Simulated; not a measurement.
# Ge: vibrational heat capacity

Germanium (Ge) in the cubic space group Fd3̄m, with a = 5.621 Å. The phonons behind the curve were computed with LDA from displaced atoms in supercells that cover a 6 × 6 × 6 mesh of wavevectors, at the computed lattice constants.

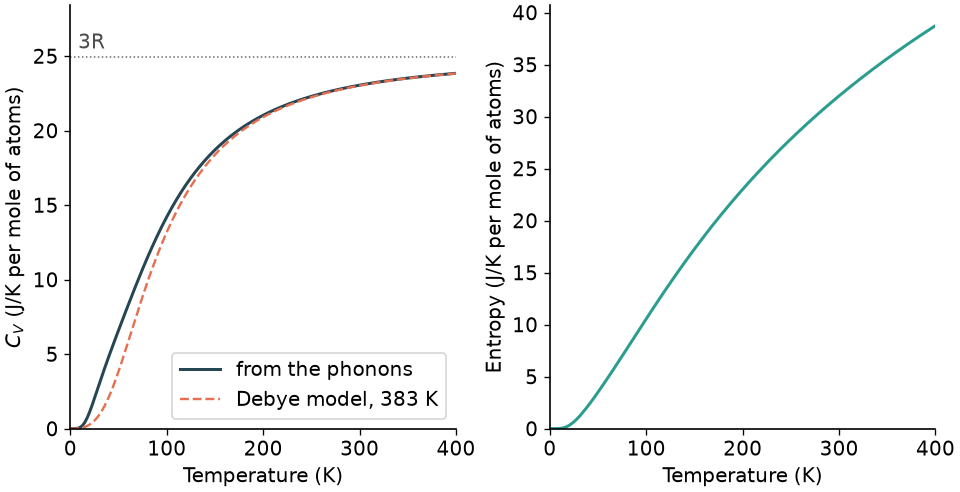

At 300 K the heat capacity is 23.1 J/K per mole of atoms, 92 % of the classical 3R = 24.9. Half of 3R is reached at 87 K and 90 % at 258 K. The highest phonon frequency is 291 cm⁻¹, which corresponds to 419 K: far below that temperature the stiffest modes are hardly excited. The dashed line is a Debye model with 383 K, taken from the second moment of the spectrum. It departs most near 45 K, where it is 2.8 J/K lower than the sum over the computed modes. The vibrational entropy at 300 K is 32.0 J/K per mole of atoms. The calculation is harmonic and at constant volume, so a measured heat capacity at constant pressure lies somewhat higher at high temperature.

Measured cost: 6.3 min on 1 × NVIDIA GB200 with 18 threads of Arm Neoverse V2, shared host (finite-displacement phonons and thermal conductivity, LDA, Ge, 2 atoms in the unit cell, k-mesh 12×12×12, cutoff 420 eV, q-mesh 6×6×6, third-order supercell 3×3×3, dense mesh 19×19×19).
